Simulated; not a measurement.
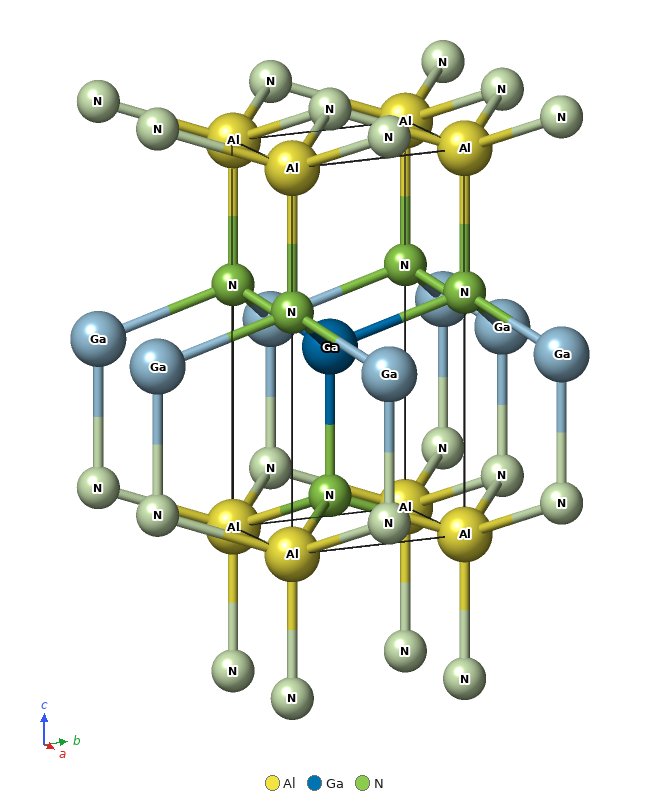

Ball-and-stick drawing of the structure, looking slightly off an axis. Thin lines show the conventional unit cell, with boundary atoms drawn in all their periodic places. Neighbours across the faces are drawn wherever a bond reaches them, in fainter colours.

AlGaN2, space group P3m1 (No. 156), a = 3.05 Å, b = 3.05 Å, c = 4.93 Å, α = 90.00°, β = 90.00°, γ = 120.00°.

Method used: unnamed code, DFT PBEsol, scalar-relativistic, plane waves, PAW. It ran with a 420 eV plane-wave basis, a 12×12×6 sampling of the Brillouin zone, no spin polarisation.

Question: Metal or not?

Answer: An insulator at this level, with a gap of 3.49 eV on the k-mesh (the true edges may lie between mesh points, so the gap can be somewhat smaller).

The model was built from a structure listed in the Materials Project. It was relaxed with DFT PBEsol, scalar-relativistic, plane waves, PAW under a constraint or pressure on the cell, so some stress remains.

At this level of theory the cell isn't at rest (compressed, at 22 GPa), so its distances can differ from those at equilibrium, the more so the softer the solid.

Timing: the PBEsol cell relaxation behind this (4 atoms in its input) took 31 s of wall time on one thread of Intel Xeon 6975P-C (Granite Rapids), with a peak memory of 0.45 GiB. The command was `dft run input.yaml --threads 1 --pin off --max-ram 3072MiB --backend cpu --events-out ev --progress --plain --runs-dir out`. The host was shared with other jobs. The program was a development build.
